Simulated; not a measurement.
# Si2 (triplet): from Hartree-Fock to the top rungs at distance Si1–Si2 = 7.578 Å, cc-pVDZ

How much of the correlation energy of Si2 (triplet) does each wave-function method recover here?

Program: an electronic-structure code, Gaussian basis. Level of theory: cc-pVDZ, core rule «outside noble gas», up to 10 orbitals frozen. These are calculated values, not measurements.

To be run: UHF; CCSD(T) on ROHF; CCSD(T) on UHF; BCCD(T) on ROHF; CISD; CCSDT(Q) on ROHF; CCSDT(Q) on UHF; CASSCF and MRCISD+Q, 4 electrons in 4 orbitals; CASSCF and NEVPT2, 4 electrons in 4 orbitals; CASSCF and MRCISD+Q, 8 electrons in 8 orbitals; CASSCF and NEVPT2, 8 electrons in 8 orbitals.

24 further runs of the same task are left out: 1 for a mislabelled method, 20 that didn't finish, 3 set aside as unsound or not needed.

### Step 1. The system

The geometry derives from a PBE0/def2-TZVP stationary point (not a proven minimum). One bond is set to the value named and the two fragments are kept rigid.

2 atoms, charge 0, spin multiplicity 3.

Atoms are counted from 1 here; the program's logs count them from 0.

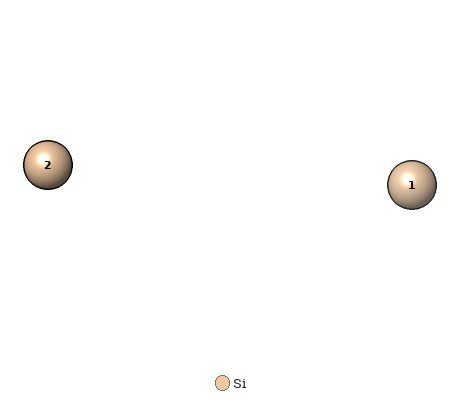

The structure; silicon light orange; atoms are numbered from 1 in the order of the file.

In the tables R marks a restricted open-shell determinant and U an unrestricted one; 'pair' is the active space of 4 electrons in 4 orbitals; 'valence' is the active space of 8 electrons in 8 orbitals; energies count from the table's Hartree-Fock row.

### Step 2. UHF

Contents of in.yaml:

```yaml
crystal:
  periodic: [false, false, false]
  atoms:
    - {symbol: Si, position_ang: [0.000000, 0.000000, 0.000000]}
    - {symbol: Si, position_ang: [0.000000, 0.000000, 7.578000]}
basis:
  gaussian: {orbitals: cc-pVDZ}
magnetization: {spin_polarized: true, initial_magnetization: 2}
hamiltonian: {xc: hf}
output: {orbitals: {seedname: orbitals}}
```

Run with:

```console
$ dft run in.yaml --threads 1 --pin off --events-out ev --progress --plain --max-ram 2393MiB
```

Output, cut to the lines that bear on the results:

```text
Functional definition: HF
  name "HF"
  cite "Fock, Z. Phys. 61, 126 (1930) doi:10.1007/BF01340294"
  parent pbe
[...]
370 factors; integrals over basis functions are off by at most 9.6e-5 eV
[...]
mean field -15719.67166480 eV, -577.6872785052 hartree, gradient 9.5e-7 eV, S^2 3.042268; 10 other end points of the search recorded, 0 dependent functions left out
reference -15719.67166480 eV, -577.6872785052 hartree; 15, 13 occupied and 21, 23 virtual orbitals, 370 factors
Total energy: -15719.67166480 eV, -577.6872785052 hartree
```

It took 3.9 s on 1 thread of Arm Neoverse V1, shared host.

From the report: ⟨S²⟩ of the determinant 3.042 (pure triplet: 2.00). The determinant is far from a pure spin state, so its energy mixes those of several spin states (harmless only where they are near-degenerate, as at dissociation).

### Step 3. CCSD(T) on ROHF

Contents of in.yaml:

```yaml
crystal:
  periodic: [false, false, false]
  atoms:
    - {symbol: Si, position_ang: [0.000000, 0.000000, 0.000000]}
    - {symbol: Si, position_ang: [0.000000, 0.000000, 7.578000]}
basis:
  gaussian: {orbitals: cc-pVDZ}
magnetization: {spin_polarized: false, initial_magnetization: 2}
correlation: {method: ccsd_t, electrons: outside_noble_gas}
output: {forces: true}
```

The command is unchanged.

Output, cut to the lines that bear on the results:

```text
Functional definition: HF
  name "HF"
  cite "Fock, Z. Phys. 61, 126 (1930) doi:10.1007/BF01340294"
  parent pbe
[...]
370 factors; integrals over basis functions are off by at most 9.6e-5 eV
[...]
mean field -15718.21125210 eV, -577.6336093283 hartree, gradient 3.2e-10 eV, S^2 2.000000; 37 other end points of the search recorded, 0 dependent functions left out
[...]
determinant -15718.21125210 eV, -577.6336093283 hartree, with singles and doubles -15722.36592848 eV, -577.7862908692 hartree
determinant -15718.20673419 eV, -577.6334432984 hartree, with singles and doubles -15722.36294858 eV, -577.7861813598 hartree
determinant -15718.20498280 eV, -577.6333789357 hartree, with singles and doubles -15722.36184552 eV, -577.7861408233 hartree
determinant -15718.20067435 eV, -577.6332206033 hartree, with singles and doubles -15722.35914740 eV, -577.7860416692 hartree
[...]
unrestricted determinant -15719.67166480 eV, -577.6872785052 hartree, S^2 3.0423
10 core orbitals not correlated: weight in the atoms' cores, before any rotation towards them, 1.000 or more for the frozen orbitals, at most 0.000 for the correlated occupied ones
reference -15715.59399406 eV, -577.5374268696 hartree; 5, 3 occupied and 21, 23 virtual orbitals, 370 factors
second order -6.24400081 eV of doubles, -0.12195975 eV of singles
cycle   1  -7.60777060 eV  change   -2.3e-7 eV  update   2.3e-6
[...]
cycle  41  -7.60776275 eV  change    2.5e-7 eV  update   2.8e-7
perturbative correction -0.96116926 eV, -0.0353223187 hartree
WARN: the results are in doubt because among natural orbitals the method converges to other amplitudes
[...]
Total energy: -15724.16292607 eV, -577.8523293128 hartree
Atom 0 at     0.000000     0.000000     0.000000 Å, force    -0.000000     0.000000    -0.029591 eV/Å
Atom 1 at     0.000000     0.000000     7.578000 Å, force     0.000000    -0.000000     0.029591 eV/Å
Dipole moment:     0.000000    -0.000000     0.092141 e Å
In doubt: among natural orbitals the method converges to other amplitudes
```

It took 18 s on 1 thread of Arm Neoverse V1, shared host.

From the report: correlation -8.5689 eV; T1 0.356; largest double amplitude 0.43. The program marks this result as in doubt; its last lines say why.

### Step 4. CCSD(T) on UHF

in.yaml: that of step 3 with these lines changed.

```diff
@@ -7,3 +7,3 @@
   gaussian: {orbitals: cc-pVDZ}
-magnetization: {spin_polarized: false, initial_magnetization: 2}
+magnetization: {spin_polarized: true, initial_magnetization: 2}
 correlation: {method: ccsd_t, electrons: outside_noble_gas}
```

The command is unchanged.

Output, cut to the lines that bear on the results:

```text
Functional definition: HF
  name "HF"
  cite "Fock, Z. Phys. 61, 126 (1930) doi:10.1007/BF01340294"
  parent pbe
[...]
370 factors; integrals over basis functions are off by at most 9.6e-5 eV
[...]
mean field -15719.67166480 eV, -577.6872785052 hartree, gradient 2.6e-8 eV, S^2 3.042268; 50 other end points of the search recorded, 0 dependent functions left out
determinant -15719.67166480 eV, -577.6872785052 hartree, with singles and doubles -15723.13042288 eV, -577.8143855203 hartree
determinant -15719.67166106 eV, -577.6872783678 hartree, with singles and doubles -15723.13040954 eV, -577.8143850302 hartree
determinant -15719.66953753 eV, -577.6872003296 hartree, with singles and doubles -15723.12861601 eV, -577.8143191190 hartree
determinant -15719.66950952 eV, -577.6871993002 hartree, with singles and doubles -15723.12857829 eV, -577.8143177329 hartree
[...]
10 core orbitals not correlated: weight in the atoms' cores, before any rotation towards them, 1.000 or more for the frozen orbitals, at most 0.000 for the correlated occupied ones
reference -15719.67166480 eV, -577.6872785052 hartree; 5, 3 occupied and 21, 23 virtual orbitals, 370 factors
second order -2.29400722 eV of doubles, -0.00000000 eV of singles
cycle   1  -3.48138917 eV  change    8.6e-7 eV  update   4.9e-6
[...]
cycle   9  -3.48138863 eV  change  -8.6e-10 eV  update  9.5e-10
perturbative correction -0.13734325 eV, -0.0050472714 hartree
WARN: the results are in doubt because among natural orbitals full CI differs from the method by -0.228 eV
[...]
Total energy: -15723.29039668 eV, -577.8202644490 hartree
Atom 0 at     0.000000     0.000000     0.000000 Å, force    -0.000000     0.000000     0.001354 eV/Å
Atom 1 at     0.000000     0.000000     7.578000 Å, force     0.000000    -0.000000    -0.001354 eV/Å
Dipole moment:    -0.000000    -0.000000    -0.003652 e Å
In doubt: among natural orbitals full CI differs from the method by -0.228 eV
```

Wall time 37 s (1 thread of Arm Neoverse V1, shared host).

From the report: ⟨S²⟩ of the determinant 3.042 (pure triplet: 2.00); correlation -3.6187 eV; T1 0.013; largest double amplitude 0.30. The determinant is far from a pure spin state, so its energy mixes those of several spin states (harmless only where they are near-degenerate, as at dissociation). The program marks this result as in doubt; its last lines say why.

### Step 5. BCCD(T) on ROHF

Contents of in.yaml:

```yaml
crystal:
  periodic: [false, false, false]
  atoms:
    - {symbol: Si, position_ang: [0.000000, 0.000000, 0.000000]}
    - {symbol: Si, position_ang: [0.000000, 0.000000, 7.578000]}
basis:
  gaussian: {orbitals: cc-pVDZ}
magnetization: {spin_polarized: false, initial_magnetization: 2}
correlation: {method: bccd_t, electrons: outside_noble_gas}
```

The command is unchanged.

Output, cut to the lines that bear on the results:

```text
Functional definition: HF
  name "HF"
  cite "Fock, Z. Phys. 61, 126 (1930) doi:10.1007/BF01340294"
  parent pbe
[...]
370 factors; integrals over basis functions are off by at most 9.6e-5 eV
[...]
mean field -15718.21125210 eV, -577.6336093283 hartree, gradient 3.2e-10 eV, S^2 2.000000; 37 other end points of the search recorded, 0 dependent functions left out
[...]
determinant -15718.21125210 eV, -577.6336093283 hartree, with singles and doubles -15722.36592848 eV, -577.7862908692 hartree
determinant -15718.20673419 eV, -577.6334432984 hartree, with singles and doubles -15722.36294858 eV, -577.7861813598 hartree
determinant -15718.20498280 eV, -577.6333789357 hartree, with singles and doubles -15722.36184552 eV, -577.7861408233 hartree
determinant -15718.20067435 eV, -577.6332206033 hartree, with singles and doubles -15722.35914740 eV, -577.7860416692 hartree
[...]
determinant -15718.20057240 eV, -577.6332168566 hartree, with singles and doubles -15722.37586071 eV, -577.7866558721 hartree
determinant -15715.59399406 eV, -577.5374268696 hartree, with singles and doubles -15723.20176443 eV, -577.8170072740 hartree
unrestricted determinant -15719.67166480 eV, -577.6872785052 hartree, S^2 3.0423
10 core orbitals not correlated: weight in the atoms' cores, before any rotation towards them, 1.000 or more for the frozen orbitals, at most 0.000 for the correlated occupied ones
reference -15715.59399406 eV, -577.5374268696 hartree; 5, 3 occupied and 21, 23 virtual orbitals, 370 factors
second order -6.24400081 eV of doubles, -0.12195975 eV of singles
cycle   1  -8.98000603 eV  change    -1.4e0 eV  update   1.6e-1
[...]
cycle  18  -7.56386684 eV  change    2.4e-7 eV  update   1.6e-6
perturbative correction -0.14757430 eV, -0.0054232556 hartree
WARN: the results are in doubt because among natural orbitals full CI differs from the method by -0.181 eV
Total energy: -15723.30543520 eV, -577.8208171044 hartree
In doubt: among natural orbitals full CI differs from the method by -0.181 eV
```

Run time: 17 s. Hardware: 1 thread of Arm Neoverse V1, shared host.

From the report: correlation -7.7114 eV; largest double amplitude 0.33. The program marks this result as in doubt; its last lines say why.

### Step 6. CISD

in.yaml: that of step 5 with these lines changed.

```diff
@@ -8,2 +8,2 @@
 magnetization: {spin_polarized: false, initial_magnetization: 2}
-correlation: {method: bccd_t, electrons: outside_noble_gas}
+correlation: {active_space: {ras: {orbitals: [3, 2, 21], electrons: 8, max_holes: 2, max_particles: 2}, fixed_orbitals: true}}
```

Launched as before.

Output, cut to the lines that bear on the results:

```text
Functional definition: HF
  name "HF"
  cite "Fock, Z. Phys. 61, 126 (1930) doi:10.1007/BF01340294"
  parent pbe
[...]
370 factors; integrals over basis functions are off by at most 9.6e-5 eV
[...]
mean field -15718.21125210 eV, -577.6336093283 hartree, gradient 6.3e-11 eV, S^2 2.000000; 40 other end points of the search recorded, 0 dependent functions left out
reference -15718.21125210 eV, -577.6336093283 hartree; 15, 13 occupied and 21, 23 virtual orbitals, 370 factors
state -15721.90669074 eV, -577.7694141936 hartree
Total energy: -15721.90669074 eV, -577.7694141936 hartree
```

Run time: 4.6 s. Hardware: 1 thread of Arm Neoverse V1, shared host.

From the report: 9,528 determinants.

### Step 7. CCSDT(Q) on ROHF

in.yaml: that of step 6 with these lines changed.

```diff
@@ -8,2 +8,2 @@
 magnetization: {spin_polarized: false, initial_magnetization: 2}
-correlation: {active_space: {ras: {orbitals: [3, 2, 21], electrons: 8, max_holes: 2, max_particles: 2}, fixed_orbitals: true}}
+correlation: {method: ccsdt_q, electrons: outside_noble_gas}
```

Same command.

Output, cut to the lines that bear on the results:

```text
Functional definition: HF
  name "HF"
  cite "Fock, Z. Phys. 61, 126 (1930) doi:10.1007/BF01340294"
  parent pbe
[...]
609 factors; integrals over basis functions are off by at most 2.5e-8 eV
[...]
mean field -15718.21125336 eV, -577.6336093747 hartree, gradient 4.9e-11 eV, S^2 2.000000; 37 other end points of the search recorded, 0 dependent functions left out
[...]
determinant -15718.21125336 eV, -577.6336093747 hartree, with singles and doubles -15722.36595956 eV, -577.7862920115 hartree
determinant -15718.20673538 eV, -577.6334433419 hartree, with singles and doubles -15722.36297958 eV, -577.7861824993 hartree
determinant -15718.20671396 eV, -577.6334425547 hartree, with singles and doubles -15722.36296309 eV, -577.7861818931 hartree
determinant -15718.20500056 eV, -577.6333795887 hartree, with singles and doubles -15722.36188010 eV, -577.7861420939 hartree
[...]
determinant -15718.20057353 eV, -577.6332168981 hartree, with singles and doubles -15722.37588586 eV, -577.7866567961 hartree
determinant -15715.59399211 eV, -577.5374267979 hartree, with singles and doubles -15723.20177713 eV, -577.8170077406 hartree
unrestricted determinant -15719.67167014 eV, -577.6872787014 hartree, S^2 3.0423
10 core orbitals not correlated: weight in the atoms' cores, before any rotation towards them, 1.000 or more for the frozen orbitals, at most 0.000 for the correlated occupied ones
reference -15715.59399211 eV, -577.5374267979 hartree; 5, 3 occupied and 21, 23 virtual orbitals, 609 factors
second order -6.24403999 eV of doubles, -0.12196005 eV of singles
cycle   1  -7.60778480 eV  change    2.2e-7 eV  update   1.0e-1
[...]
the amplitudes didn't converge, or were refused; trying again from first-order amplitudes
[...]
cycle  44  -7.94987479 eV  change   -6.9e-8 eV  update   1.0e-7
perturbative correction -0.13727031 eV, -0.0050445909 hartree
WARN: these amplitudes may be one of several solutions (largest doubles amplitude 1.09, level shift 8.73 eV)
Total energy: -15723.68113721 eV, -577.8346238986 hartree
```

Run time: 81 s. Hardware: 1 thread of Arm Neoverse V1, shared host.

From the report: correlation -8.0871 eV; T1 0.038; largest double amplitude 1.09. The report flags that the cluster equations may have other roots.

### Step 8. CCSDT(Q) on UHF

in.yaml: that of step 7 with these lines changed.

```diff
@@ -7,3 +7,3 @@
   gaussian: {orbitals: cc-pVDZ}
-magnetization: {spin_polarized: false, initial_magnetization: 2}
+magnetization: {spin_polarized: true, initial_magnetization: 2}
 correlation: {method: ccsdt_q, electrons: outside_noble_gas}
```

Launched as before.

Output, cut to the lines that bear on the results:

```text
Functional definition: HF
  name "HF"
  cite "Fock, Z. Phys. 61, 126 (1930) doi:10.1007/BF01340294"
  parent pbe
[...]
609 factors; integrals over basis functions are off by at most 2.5e-8 eV
[...]
mean field -15719.67167014 eV, -577.6872787014 hartree, gradient 4.9e-8 eV, S^2 3.042269; 51 other end points of the search recorded, 0 dependent functions left out
determinant -15719.67167014 eV, -577.6872787014 hartree, with singles and doubles -15723.13044621 eV, -577.8143863777 hartree
determinant -15719.67166637 eV, -577.6872785629 hartree, with singles and doubles -15723.13042733 eV, -577.8143856837 hartree
determinant -15719.66954287 eV, -577.6872005259 hartree, with singles and doubles -15723.12863733 eV, -577.8143199024 hartree
determinant -15719.66951590 eV, -577.6871995348 hartree, with singles and doubles -15723.12860542 eV, -577.8143187300 hartree
[...]
determinant -15719.66869333 eV, -577.6871693057 hartree, with singles and doubles -15723.15057225 eV, -577.8151259960 hartree
determinant -15719.66866650 eV, -577.6871683198 hartree, with singles and doubles -15723.15055337 eV, -577.8151253022 hartree
determinant -15719.66655708 eV, -577.6870908002 hartree, with singles and doubles -15723.14873940 eV, -577.8150586400 hartree
10 core orbitals not correlated: weight in the atoms' cores, before any rotation towards them, 1.000 or more for the frozen orbitals, at most 0.000 for the correlated occupied ones
reference -15719.67167014 eV, -577.6872787014 hartree; 5, 3 occupied and 21, 23 virtual orbitals, 609 factors
second order -2.29402248 eV of doubles, -0.00000000 eV of singles
cycle   1  -2.98976976 eV  change   -7.0e-1 eV  update   8.5e-2
[...]
cycle  26  -3.88647715 eV  change  -1.6e-10 eV  update   1.7e-7
perturbative correction -0.03242644 eV, -0.0011916497 hartree
WARN: these amplitudes may be one of several solutions (largest doubles amplitude 0.88, level shift 0.00 eV)
Total energy: -15723.59057373 eV, -577.8312957522 hartree
```

It took 75 s on 1 thread of Arm Neoverse V1, shared host.

From the report: ⟨S²⟩ of the determinant 3.042 (pure triplet: 2.00); correlation -3.9189 eV; T1 0.013; largest double amplitude 0.88. The determinant is far from a pure spin state, so its energy mixes those of several spin states (harmless only where they are near-degenerate, as at dissociation). The report flags that the cluster equations may have other roots.

### Step 9. CASSCF and MRCISD+Q, 4 electrons in 4 orbitals

Contents of in.yaml:

```yaml
crystal:
  periodic: [false, false, false]
  atoms:
    - {symbol: Si, position_ang: [0.000000, 0.000000, 0.000000]}
    - {symbol: Si, position_ang: [0.000000, 0.000000, 7.578000]}
basis:
  gaussian: {orbitals: cc-pVDZ}
magnetization: {spin_polarized: false, initial_magnetization: 2}
correlation: {method: fic_mrcisd_q, electrons: outside_noble_gas, active_space: {window: {electrons: 4, orbitals: 4}}}
```

The command is unchanged.

Output, cut to the lines that bear on the results:

```text
Functional definition: HF
  name "HF"
  cite "Fock, Z. Phys. 61, 126 (1930) doi:10.1007/BF01340294"
  parent pbe
[...]
370 factors; integrals over basis functions are off by at most 9.6e-5 eV
[...]
mean field -15718.21125210 eV, -577.6336093283 hartree, gradient 9.3e-7 eV, S^2 2.000000; 34 other end points of the search recorded, 0 dependent functions left out
[...]
reference -15715.59399406 eV, -577.5374268696 hartree; 15, 13 occupied and 21, 23 virtual orbitals, 370 factors
state -15719.82566384 eV, -577.6929378656 hartree
contracted CI cycle   1: correlation 0.00000000 eV, 0.0000000000 hartree, residual 1.05e1 eV
contracted CI cycle   2: correlation -3.35616977 eV, -0.1233369640 hartree, residual 1.44e0 eV
contracted CI cycle   3: correlation -3.43803691 eV, -0.1263455262 hartree, residual 3.74e-1 eV
contracted CI cycle   4: correlation -3.44326329 eV, -0.1265375919 hartree, residual 5.38e-2 eV
contracted CI cycle   5: correlation -3.44336126 eV, -0.1265411922 hartree, residual 8.95e-3 eV
contracted CI cycle   6: correlation -3.44336354 eV, -0.1265412759 hartree, residual 1.62e-3 eV
contracted CI cycle   7: correlation -3.44336362 eV, -0.1265412792 hartree, residual 4.62e-4 eV
state -15719.82566384 eV, -577.6929378656 hartree; corrected -15723.67850959 eV, -577.8345273352 hartree
Total energy: -15723.67850959 eV, -577.8345273352 hartree
```

Wall time 9.5 s (1 thread of Arm Neoverse V1, shared host).

From the report: 10 determinants; active occupations 1.00, 1.00, 1.00, 1.00.

### Step 10. CASSCF and NEVPT2, 4 electrons in 4 orbitals

in.yaml: that of step 9 with these lines changed.

```diff
@@ -8,2 +8,2 @@
 magnetization: {spin_polarized: false, initial_magnetization: 2}
-correlation: {method: fic_mrcisd_q, electrons: outside_noble_gas, active_space: {window: {electrons: 4, orbitals: 4}}}
+correlation: {method: sc_nevpt2, electrons: outside_noble_gas, active_space: {window: {electrons: 4, orbitals: 4}}}
```

Same command.

Output, cut to the lines that bear on the results:

```text
Functional definition: HF
  name "HF"
  cite "Fock, Z. Phys. 61, 126 (1930) doi:10.1007/BF01340294"
  parent pbe
[...]
370 factors; integrals over basis functions are off by at most 9.6e-5 eV
[...]
mean field -15718.21125210 eV, -577.6336093283 hartree, gradient 9.3e-7 eV, S^2 2.000000; 34 other end points of the search recorded, 0 dependent functions left out
[...]
reference -15715.59399406 eV, -577.5374268696 hartree; 15, 13 occupied and 21, 23 virtual orbitals, 370 factors
state -15719.82566384 eV, -577.6929378656 hartree
state -15719.82566384 eV, -577.6929378656 hartree; corrected -15722.52343226 eV, -577.7920790266 hartree
Total energy: -15722.52343226 eV, -577.7920790266 hartree
```

It took 9 s on 1 thread of Arm Neoverse V1, shared host.

From the report: 10 determinants; active occupations 1.00, 1.00, 1.00, 1.00.

(Part 1 of 2 ends here.)
